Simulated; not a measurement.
# MgSe: electron bands

MgSe, cubic, space group Fm3̄m (No. 225); a = 5.451 Å. These bands were computed with PBE (a plane-wave cutoff of 420 eV and 8 × 8 × 8 k-points). Dots are the computed points. Zero is the top of the valence band.

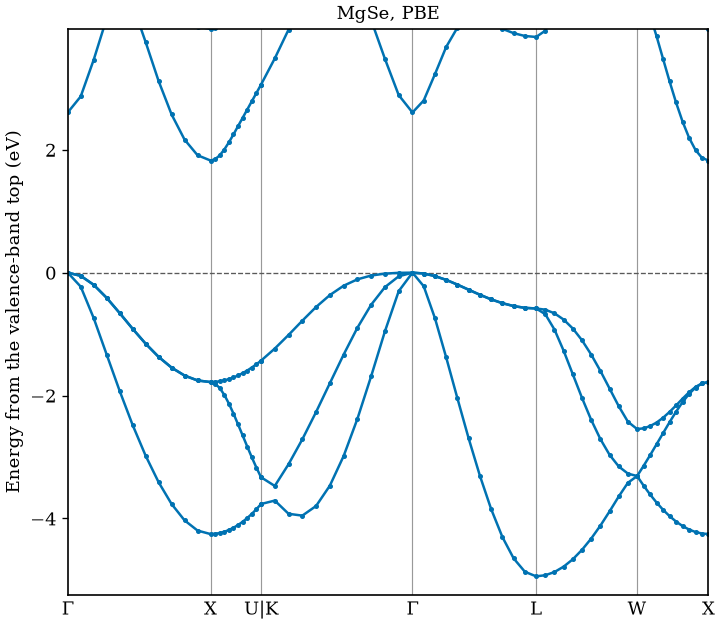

**Where on the path does the valence band peak?** At Γ.

**Where is the bottom of the conduction band?** At X.

**Is the gap on this path direct, and how large is it?** Indirect, 1.82 eV; the smallest vertical gap is 2.61 eV.

PBE as a rule gives too small a gap, so the measured one is probably larger. The run leaves out spin–orbit coupling, which splits some of these bands by up to a few tenths of an eV.

Run time: 1.2 s on 8 threads of Arm Neoverse V1, shared host (SCF, bands and DOS, PBE, MgSe, 2 atoms, k-mesh 8×8×8, cutoff 420 eV, dense mesh 12×12×12).
